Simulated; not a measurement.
# BP (F-43m): V_P, q = −1

One charge state (−1) of a vacancy in BP (F-43m), run in a cell of 54 host atoms with 1 P taken out.

Method: plane-wave PAW DFT, r2SCAN; relaxation and single points of a defect supercell at fixed charge in a uniform background.

## 1. The structure

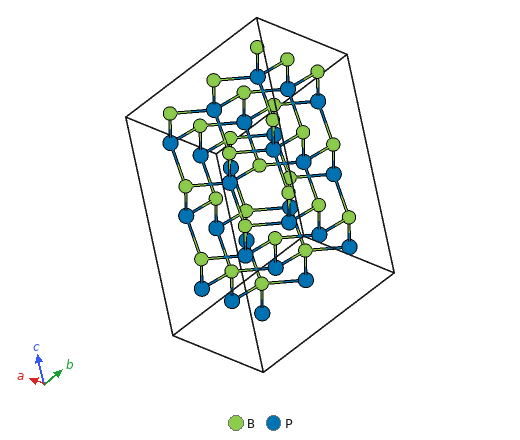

The starting structure, seen slightly off an axis (boron green, phosphorus blue).

The cell holds 53 atoms: 27 B and 26 P. Its edges and angles: a = 9.623 Å, b = 9.623 Å, c = 9.623 Å, α = 60.0°, β = 60.0°, γ = 60.0°. It derives from BP (space group F-43m). Nearest the centre at fractional (0.250, 0.583, 0.583): B34 at 1.96 Å, B16 at 1.96 Å, B28 at 1.96 Å, B32 at 1.96 Å, P15 at 3.21 Å, P21 at 3.21 Å, P6 at 3.21 Å, P13 at 3.21 Å. The cell carries charge −1.

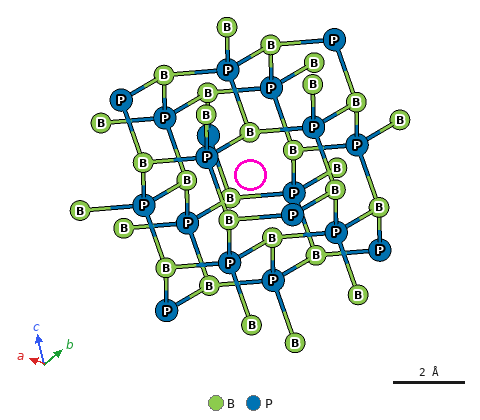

The atoms within 5 Å of the centre. A ring marks the centre wherever it is empty.

Coordinates:

```xyz
53
Lattice="0.0000 6.8048 6.8048 6.8048 0.0000 6.8048 6.8048 6.8048 0.0000" Properties=species:S:1:pos:R:3 pbc="T T T"
B     0.0000    0.0000    0.0000
P     3.4024    3.4024    3.4024
B     2.2683    2.2683    0.0000
P     5.6707    5.6707    3.4024
B     4.5365    4.5365    0.0000
P     7.9389    7.9389    3.4024
B     2.2683    0.0000    2.2683
P     5.6707    3.4024    5.6707
B     4.5365    2.2683    2.2683
B     6.8048    4.5365    2.2683
P    10.2072    7.9389    5.6707
B     4.5365    0.0000    4.5365
P     7.9389    3.4024    7.9389
B     6.8048    2.2683    4.5365
P    10.2072    5.6707    7.9389
B     9.0731    4.5365    4.5365
P    12.4755    7.9389    7.9389
B     0.0000    2.2683    2.2683
P     3.4024    5.6707    5.6707
B     2.2683    4.5365    2.2683
P     5.6707    7.9389    5.6707
B     4.5365    6.8048    2.2683
P     7.9389   10.2072    5.6707
B     2.2683    2.2683    4.5365
P     5.6707    5.6707    7.9389
B     4.5365    4.5365    4.5365
P     7.9389    7.9389    7.9389
B     6.8048    6.8048    4.5365
P    10.2072   10.2072    7.9389
B     4.5365    2.2683    6.8048
P     7.9389    5.6707   10.2072
B     6.8048    4.5365    6.8048
P    10.2072    7.9389   10.2072
B     9.0731    6.8048    6.8048
P    12.4755   10.2072   10.2072
B     0.0000    4.5365    4.5365
P     3.4024    7.9389    7.9389
B     2.2683    6.8048    4.5365
P     5.6707   10.2072    7.9389
B     4.5365    9.0731    4.5365
P     7.9389   12.4755    7.9389
B     2.2683    4.5365    6.8048
P     5.6707    7.9389   10.2072
B     4.5365    6.8048    6.8048
P     7.9389   10.2072   10.2072
B     6.8048    9.0731    6.8048
P    10.2072   12.4755   10.2072
B     4.5365    4.5365    9.0731
P     7.9389    7.9389   12.4755
B     6.8048    6.8048    9.0731
P    10.2072   10.2072   12.4755
B     9.0731    9.0731    9.0731
P    12.4755   12.4755   12.4755
```

The host's dielectric constants go in as inputs: 9.31 for the electrons alone, 9.42 with the ions, computed on the host (DFPT, PBEsol, on the r2SCAN cell), and a cell off the functional's own equilibrium shifts the ionic part.

The cell's shortest repeat is 9.6 Å.

## 2. Geometry, r2SCAN

Random displacements of about 0.05 Å break the site symmetry at the start, so that the relaxation can reach a distorted minimum if there is one. Forces are taken on a 2×2×2 shifted mesh. The cell holds 1 electron more than the neutral one, with a uniform background that keeps it neutral on the whole.

qm1.relax/input.yaml reads:

```yaml
crystal:
  lattice:
    - [0.0, 2.26826757, 2.26826757]
    - [2.26826757, 0.0, 2.26826757]
    - [2.26826757, 2.26826757, 0.0]
  atoms:
    - { symbol: B, position: [0.0, 0.0, 0.0] }
    - { symbol: P, position: [0.75, 0.75, 0.75] }
  supercell: [3, 3, 3]
  defects: [{ vacancy: 9 }]
total_charge: -1
basis:
  ecutwfc: 500
  xc_grid: 2
hamiltonian:
  xc: r2scan
kpoints:
  mp_grid: { grid: [2, 2, 2], shift: [0.5, 0.5, 0.5] }
scf:
  occupations: { method: fixed }
  max_iter: 60
output:
  forces: true
  charged_corrections: { epsilon: 9.31, static_epsilon: 9.42 }
relax:
  f_tol: 0.02
  max_steps: 80
  random_displacement: { amplitude: 0.05, seed: 3613 }
checkpoint:
  write: "../qm1.relax.run"
  compress: false
  write_wavefunctions: true
  write_every: 100000
```

Run with:

```bash
dft run input.yaml --threads 4 --pin off --max-ram 7536MiB --backend cpu --events-out ev --progress --plain --runs-dir out
```

Numbers of over 12 decimals in the logs are rounded to 6 here.

What it wrote:

```text
[... repeated set-up lines and file paths are left out, and long positions are rounded to six places ...]
Engine: dft, aarch64-unknown-linux-gnu
Pseudopotentials: kind: paw
Pseudopotential: B, paw, valence charge 3, recommended cutoff 500 eV (meta_gga), B.paw
Pseudopotential: P, paw, valence charge 5, recommended cutoff 500 eV (meta_gga), P.paw
Functional definition: r2SCAN
  parameter k0 = 0.174
  parameter k1 = 0.065
  parameter a1 = 4.9479
  exchange = r2scan_x(k0 = k0, k1 = k1, a1 = a1)
  correlation = r2scan_c
Crystal: 53 atoms, lattice volume = 630.197 Å³
Basis set: ecut = 500 eV, 16049 PW (Γ), exchange–correlation on 144×144×144 points (8 copies of the dense FFT grid, shifted against one another)
Bands: 159, of which v1, the nominal top of the filled ones, is band 106 counted from 1 (105 counted from 0)
Symmetry: 1 space group operations
k-points: 4 of 8 (time reversal used)
Non-local potential: B, projectors of the file, l = 0: 2, l = 1: 2, l = 2: 1
Non-local potential: P, projectors of the file, l = 0: 2, l = 1: 2, l = 2: 2
PAW form: soft (Blöchl's): semilocal exchange-correlation on the pseudo side does not see the compensation charge
PAW frozen core: B, regenerated for the run's functional (the file was generated under x = pbe(κ = 0.804, μ = 0.219515), c = pbe(β = 0.066725))
PAW frozen core: P, regenerated for the run's functional (the file was generated under x = pbe(κ = 0.804, μ = 0.219515), c = pbe(β = 0.066725))
PAW one-centre angular grid: B, 302 points (default); XC on 160 Gauss nodes
PAW one-centre angular grid: P, 302 points (default); XC on 160 Gauss nodes
Initial density: superposition of atomic densities (neutral atoms scaled as one to the charged cell's electrons: chi_scale 0, normalization atom), corrected by the library's trained network
Initial wavefunctions: pseudopotential atomic-orbital guess
Functional: x = r2scan, c = r2scan; τ floored in thin density (d = 2e-4 eV/Å³)
SCF iter   1: F=—  HF=-23973.045337 eV  |F-HF|=—  |Δ(HF+E_count)|=         —  Δρ=6.29e-3  dr2=6.93e-1  dr2_τ=3.44e0  ethr=1.77e-3  ⟨swp⟩=5.0  Hψ=2273  notcnv=0  defer=204
preconditioner: auto → Resta (q_TF=auto, 2.275 Å⁻¹)  ε∞=4.6  [insulator: Δε(μ)=0.186 eV  Ē_g=11.321 eV  n_scr=136 (ndim 8)  ℏωp=21.5 eV  f_vac=0.000  ε∞_Penn≈4.6]
SCF iter   2: F=—  HF=-23973.859813 eV  |F-HF|=—  |Δ(HF+E_count)|=   8.14e-1  Δρ=3.71e-3  dr2=1.05e-1  dr2_τ=2.29e-3  ethr=3.27e-4  ⟨swp⟩=3.0  Hψ=986  notcnv=0  defer=204
SCF iter   3: F=—  HF=-23973.846373 eV  |F-HF|=—  |Δ(HF+E_count)|=   1.34e-2  Δρ=1.10e-3  dr2=9.13e-3  dr2_τ=4.76e-4  ethr=4.95e-5  ⟨swp⟩=4.0  Hψ=900  notcnv=0  defer=204
SCF iter   4: F=—  HF=-23973.845561 eV  |F-HF|=—  |Δ(HF+E_count)|=   8.13e-4  Δρ=2.37e-4  dr2=6.21e-4  dr2_τ=5.29e-5  ethr=4.31e-6  ⟨swp⟩=3.8  Hψ=1087  notcnv=0  defer=204
SCF iter   5: F=—  HF=-23973.845663 eV  |F-HF|=—  |Δ(HF+E_count)|=   1.02e-4  Δρ=1.09e-4  dr2=1.47e-4  dr2_τ=6.62e-6  ethr=2.93e-7  ⟨swp⟩=2.2  Hψ=729  notcnv=0  defer=204
SCF iter   6: F=—  HF=-23973.845698 eV  |F-HF|=—  |Δ(HF+E_count)|=   3.55e-5  Δρ=3.72e-5  dr2=1.25e-5  dr2_τ=3.96e-7  ethr=6.95e-8  ⟨swp⟩=2.2  Hψ=704  notcnv=0  defer=204
SCF iter   7: F=-23973.845709 eV  HF=-23973.845710 eV  |F-HF|=3.91e-7  |Δ(HF+E_count)|=   1.14e-5  Δρ=1.33e-5  dr2=2.29e-6  dr2_τ=8.57e-8  ethr=4.72e-9  ⟨swp⟩=6.0  Hψ=1819  notcnv=0
SCF 1 converged in 7 iterations: F = -23973.845709 eV  dr2 = 2.29e-6
  greatest PAW one-centre occupation: 0.776 electrons in one spin orbital (limit 2), on the P atom at site 40 (counted from 0), in its partial waves of l = 0
relax step   1: F+E_penalty+E_count = -23973.84570936 eV  Δ(F+E_penalty+E_count) = +0.000e0 eV  max|allowed force component| = 2.804e0 eV/Å  Δτ_max = 0.0000 Å  (7 SCF iters, dr2 threshold 1.00e-5 eV, accepted)
[... the SCF cycles and remarks between the steps are left out from here to the last step ...]
relax step   2: F+E_penalty+E_count = -23975.17771460 eV  Δ(F+E_penalty+E_count) = -1.332e0 eV  max|allowed force component| = 1.359e0 eV/Å  Δτ_max = 0.0872 Å  (5 SCF iters, dr2 threshold 1.00e-4 eV, accepted)
relax step   3: F+E_penalty+E_count = -23975.60862734 eV  Δ(F+E_penalty+E_count) = -4.309e-1 eV  max|allowed force component| = 1.085e-1 eV/Å  Δτ_max = 0.1246 Å  (5 SCF iters, dr2 threshold 1.00e-4 eV, accepted)
relax step   4: F+E_penalty+E_count = -23975.60753478 eV  Δ(F+E_penalty+E_count) = +1.093e-3 eV  max|allowed force component| = 1.380e-1 eV/Å  Δτ_max = 0.0545 Å  (6 SCF iters, dr2 threshold 7.35e-7 eV, rejected (line search))
relax step   5: F+E_penalty+E_count = -23975.61035449 eV  Δ(F+E_penalty+E_count) = -1.727e-3 eV  max|allowed force component| = 5.329e-2 eV/Å  Δτ_max = 0.0273 Å  (7 SCF iters, accepted)
relax step   6: F+E_penalty+E_count = -23975.61011781 eV  Δ(F+E_penalty+E_count) = +2.367e-4 eV  max|allowed force component| = 5.792e-2 eV/Å  Δτ_max = 0.0320 Å  (7 SCF iters, rejected (line search))
SCF iter   1: F=—  HF=-23975.611721 eV  |F-HF|=—  |Δ(HF+E_count)|=         —  Δρ=5.85e-4  dr2=2.53e-3  dr2_τ=1.13e-3  ethr=1.18e-5  ⟨swp⟩=5.8  Hψ=1291  notcnv=0  defer=204
SCF iter   2: F=—  HF=-23975.611897 eV  |F-HF|=—  |Δ(HF+E_count)|=   1.76e-4  Δρ=2.98e-4  dr2=5.32e-4  dr2_τ=3.82e-6  ethr=1.19e-6  ⟨swp⟩=2.2  Hψ=853  notcnv=0  defer=204
SCF iter   3: F=—  HF=-23975.611754 eV  |F-HF|=—  |Δ(HF+E_count)|=   1.42e-4  Δρ=5.51e-5  dr2=3.54e-5  dr2_τ=1.53e-6  ethr=2.51e-7  ⟨swp⟩=3.0  Hψ=770  notcnv=0  defer=204
SCF iter   4: F=—  HF=-23975.611574 eV  |F-HF|=—  |Δ(HF+E_count)|=   1.81e-4  Δρ=1.91e-5  dr2=2.52e-6  dr2_τ=1.20e-7  ethr=1.67e-8  ⟨swp⟩=2.8  Hψ=758  notcnv=0  defer=204
SCF iter   5: F=—  HF=-23975.611575 eV  |F-HF|=—  |Δ(HF+E_count)|=   1.20e-6  Δρ=7.18e-6  dr2=2.97e-7  dr2_τ=7.40e-9  ethr=1.19e-9  ⟨swp⟩=2.8  Hψ=792  notcnv=0  defer=204
SCF iter   6: F=-23975.611575 eV  HF=-23975.611575 eV  |F-HF|=2.26e-8  |Δ(HF+E_count)|=   2.55e-7  Δρ=1.77e-6  dr2=5.09e-8  dr2_τ=2.19e-9  ethr=4.72e-11  ⟨swp⟩=6.0  Hψ=2027  notcnv=0
SCF 7 converged in 6 iterations: F = -23975.611575 eV  dr2 = 5.09e-8
relax step   7: F+E_penalty+E_count = -23975.61157531 eV  Δ(F+E_penalty+E_count) = -1.221e-3 eV  max|allowed force component| = 5.162e-3 eV/Å  Δτ_max = 0.0158 Å  (6 SCF iters, accepted)
NSCF: frozen V_eff on 4 k-points
the band table was solved once a step of the walk had ended and its energy, with any forces and stress, was formed, with the checks that follow a solve (3720 applications of the Hamiltonian). They found nothing against the state; [...]
iter 1 solved again at ethr=2.40e-11 eV; its pass at ethr=3.10e-3 eV (dr2=5.09e-8 eV) is discarded
SCF iter   1: F=—  HF=-23975.611575 eV  |F-HF|=—  |Δ(HF+E_count)|=         —  Δρ=1.77e-6  dr2=5.09e-8  dr2_τ=2.19e-9  ethr=2.40e-11  ⟨swp⟩=1.0  Hψ=1768  notcnv=0
SCF iter   2: F=-23975.611575 eV  HF=-23975.611575 eV  |F-HF|=6.27e-9  |Δ(HF+E_count)|=  2.11e-10  Δρ=9.80e-7  dr2=6.93e-9  dr2_τ=3.32e-10  ethr=2.40e-11  ⟨swp⟩=5.0  Hψ=1557  notcnv=0
SCF 8 converged in 2 iterations: F = -23975.611575 eV  dr2 = 6.93e-9
NSCF: frozen V_eff on 4 k-points
the band table was solved once a step of the walk had ended and its energy, with any forces and stress, was formed, with the checks that follow a solve (2402 applications of the Hamiltonian). They found nothing against the state; [...]
SCF converged after 2 iterations
Free energy (F): -23975.611575 eV
Harris-Foulkes:  -23975.611575 eV  (|F-HF|=6.27e-9)
Internal energy: -23975.611575 eV  (E = F + TS)
E sigma→0 (E₀):  -23975.611575 eV
Fermi energy:    10.258572 eV
--- Per-component energies (eV) ---
  E_band       = 440.537411
  E_kinetic    = 3212.459854
  E_local      = -1995.653917  (includes V_loc(G=0)·N_el)
  E_nonlocal   = 1164.282233
  E_hartree    = 533.799313
  E_xc         = -2404.685483
  E_vxc        = -2859.898659  (∫ρ·V_xc dr)
  E_paw        = -17132.186930  (= ΣΔE_a)
  E_vpaw       = -279.338000  (= ΣTr[D̂ρ^β])
  E_aug_tail   = -0.000027  (compensation charges beyond the density's cutoff)
  E_vtau       = 131.087367  (kinetic-family band-sum trace: ∫τ·v_τ [+ j·A + Jᵃ·Aᵃ] dr)
  E_ewald      = -7350.766787
  E_core_change = -2.859832  (= ΣΔE_core)
  E_smearing   = -0.000000  (= −TS)
  E_closure    = -0.000000  (closes the sum)
  E_deformation_potential = -15.871340  (in the stress; not in F)
  Σ components = -23975.611575   (vs F -23975.611575, Δ=0.00e0)
--- Forces (eV/Å), atoms counted from 1 ---
  atom   1  B     -0.00004833    -0.00002680     0.00009071
  atom   2  P     -0.00031520     0.00122454     0.00062065
  [... 3 atoms left out ...]
  atom   6  P     -0.00006898    -0.00037654    -0.00037362
  [... 4 atoms left out ...]
  atom  11  P     -0.00120781    -0.00143846     0.00029060
  [... 1 atom left out ...]
  atom  13  P     -0.00083383    -0.00149659     0.00026747
  [... 1 atom left out ...]
  atom  15  P     -0.00077878    -0.00002223    -0.00114899
  atom  16  B      0.00473230    -0.00466356    -0.00510628
  [... 10 atoms left out ...]
  atom  27  P      0.00067400    -0.00214162    -0.00191202
  atom  28  B      0.00086088    -0.00156551     0.00173945
  [... 3 atoms left out ...]
  atom  32  B     -0.00116952     0.00041964     0.00047746
  [... 1 atom left out ...]
  atom  34  B     -0.00301341    -0.00237309    -0.00254708
  [... 16 atoms left out ...]
  atom  51  P      0.00047504    -0.00077990    -0.00125072
  [... 2 atoms left out ...]
  max |Σ_I F_I| component: 2.45e-3 eV/Å
--- Charged-cell corrections in eV (Makov–Payne, q = -1.000 e, ε = 9.420) ---
  F (periodic)     = -23975.611575  (uncorrected; the corrections below are reported, never added to it)
  E_corr1          = +0.257485  (monopole, q²α_M/2εL)
  F Makov-Payne    = -23975.354091  (F + E_corr1; no measured alignment; for a localised charge, not one spread in a band: unchecked)
  no potential alignment in this run, which stands beside a crystal: run the host's input off dft write-host-input, and read the two finished runs by dft place-levels (neither reads a slab, a wire or a sheet, whose cell leaves a vacuum)
--- Band table (eV) ---
  k-point 0: bands = ["-7.2480", "-6.2257", "-5.6048", "-5.6047", [... 151 left out ...] "15.1448", "15.4694", "15.4694", "15.7287"]
  k-point 1: bands = ["-6.9150", "-6.5626", "-6.2177", "-5.9204", [... 151 left out ...] "15.1885", "15.2775", "15.3204", "15.4825"]
  [... further k-points left out ...]
--- Relaxed structure (7 steps of the walk, 5 accepted, 0 SCFs on fresh bases) ---
  F+E_penalty+E_count = -23975.61157531 eV   max|allowed force component| = 5.162e-3 eV/Å
  atoms:
    - { symbol: B, position: [-0.000383, -0.000672, 6.611757753665742e-5] }
    - { symbol: P, position: [0.249877, 0.249030, 0.249761] }
    [... 3 atoms left out ...]
    - { symbol: P, position: [0.249817, 0.252569, 0.913009] }
    [... 4 atoms left out ...]
    - { symbol: P, position: [0.250149, 0.582989, 0.914239] }
    [... 1 atom left out ...]
    - { symbol: P, position: [0.249812, 0.912250, 0.253340] }
    [... 1 atom left out ...]
    - { symbol: P, position: [0.250149, 0.913490, 0.583731] }
    - { symbol: B, position: [-0.014519, 0.670421, 0.671149] }
    [... 10 atoms left out ...]
    - { symbol: P, position: [0.580666, 0.582991, 0.583736] }
    - { symbol: B, position: [0.337691, 0.317946, 0.671295] }
    [... 3 atoms left out ...]
    - { symbol: B, position: [0.337643, 0.670521, 0.318807] }
    [... 1 atom left out ...]
    - { symbol: B, position: [0.341077, 0.673917, 0.674661] }
    [... 16 atoms left out ...]
    - { symbol: P, position: [0.919802, 0.912207, 0.583392] }
    [... 2 atoms left out ...]
```

Elapsed: 2.3 min, on 4 threads of Arm Neoverse V2, shared host; peak memory 3 GiB.

The steps of the relaxation:

```
step  energy less that of the first step (eV)  largest force component (eV/Å)
   1                                   0.0000                          2.8042
   2                                  -1.3320                          1.3594
   3                                  -1.7629                          0.1085
   4                                  -1.7618                          0.1380
   5                                  -1.7646                          0.0533
   6                                  -1.7644                          0.0579
   7                                  -1.7659                          0.0052
```

Relaxation steps 4, 6 were tried and not accepted.

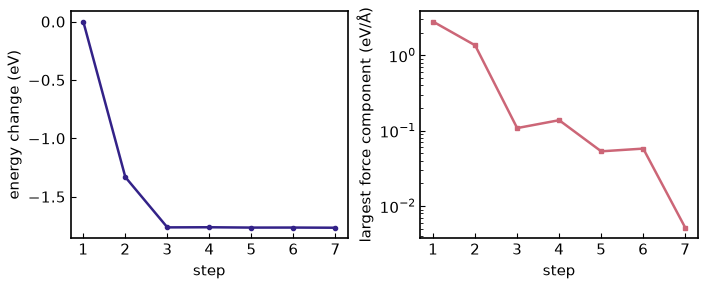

Energy and largest force along the relaxation.

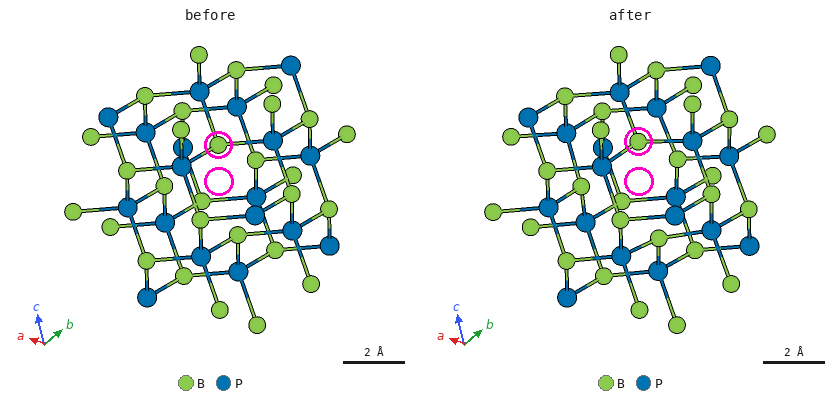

Before and after: the atoms that start within 5 Å of the centre. B34, which moves most, is ringed if it is among them. A ring with no atom in it marks the empty centre.

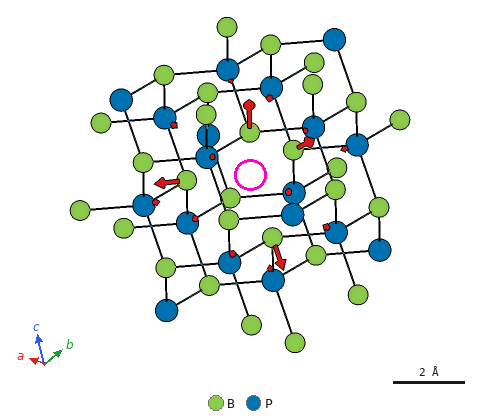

Displacements in the relaxation from the typed sites near the centre, exaggerated, the mean shift taken out; the longest in the cell stands for 0.19 Å. A ring marks the centre wherever it is empty.

The atoms that moved most (Å, from the sites as typed, ahead of the random displacement, the mean shift of all atoms taken out):

```
atom      dx      dy      dz  length
 B34   0.108   0.108   0.108   0.187
 B28  -0.069   0.062  -0.069   0.116
 B32  -0.068  -0.069   0.062   0.115
 B16   0.060  -0.067  -0.067   0.113
 P47  -0.026  -0.003   0.023   0.034
 P51  -0.026   0.023  -0.003   0.034
 P25   0.022  -0.003  -0.025   0.034
 P13  -0.003   0.022  -0.025   0.034
```

The largest force component ends at 0.0052 eV/Å, within the tolerance of 0.02 eV/Å. The energy fell by 1.77 eV, counted from the randomly displaced start.

Neighbours of the ideal centre at the end:

```
atom  distance (Å)
 B16         2.078
 B32         2.079
 B28         2.085
 B34         2.145
 P13         3.171
 P51         3.171
 P25         3.173
 P47         3.175
 P21         3.177
  P6         3.178
 P15         3.180
 P27         3.182
  P8         3.183
 P45         3.183
 P11         3.184
  P4         3.186
```

(Part 1 of 2 ends here.)

[Logs are printed without paths, hosts, clocks, repeated set-up lines and the standing remarks that a program may print on its own settings, such as how far it seeks lower states.]

[Hosts, paths, dates, database ids (printed as entryN), source tags and the programs' standing remarks are cut or masked in the printed files.]

[A defect's name tells the site on which it was built; relaxed atoms can leave that site.]

[For some hosts the program warned that the k-mesh of the response run may be too coarse for force constants and the static dielectric constant; such warnings are not shown here.]
